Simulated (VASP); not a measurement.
# V: density of states

V in the cubic space group Im3̄m, with a = 2.921 Å. An LDA calculation by VASP (19 × 19 × 19 k-points). The cell was relaxed with LDA. Zero is the Fermi level.

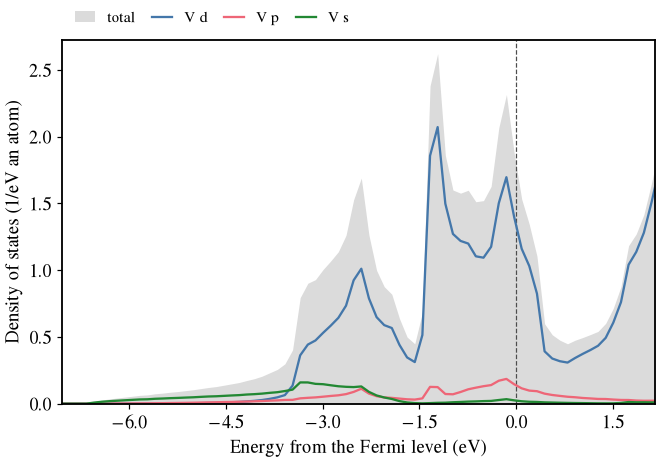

At the Fermi level there are 1.7 states per eV and atom; within 0.3 eV of it the states are mostly V d (about 75 %). By $\gamma = \pi^2 k_B^2 N(E_F)/3$ this means an electronic heat capacity of 4.1 mJ/(mol K²) times the temperature, before electron–phonon coupling raises it. From about −6.5 eV up to zero the filled states follow one another without a break and hold 5 electrons an atom; taken together they are mostly V d (about 65 %). The run's other 8 electrons an atom lie deeper. The run allowed for magnetic moments and ended with none. The curves by orbital and the shares of the total count only what lies inside spheres round the atoms; the rest lies between them.

Run time: 7.8 s on 4 MPI ranks of Intel Xeon 6975P-C (Granite Rapids), shared host (VASP, SCF and DOS, LDA, spin-polarised, V, 1 atom, k-mesh 19×19×19, cutoff 400 eV).
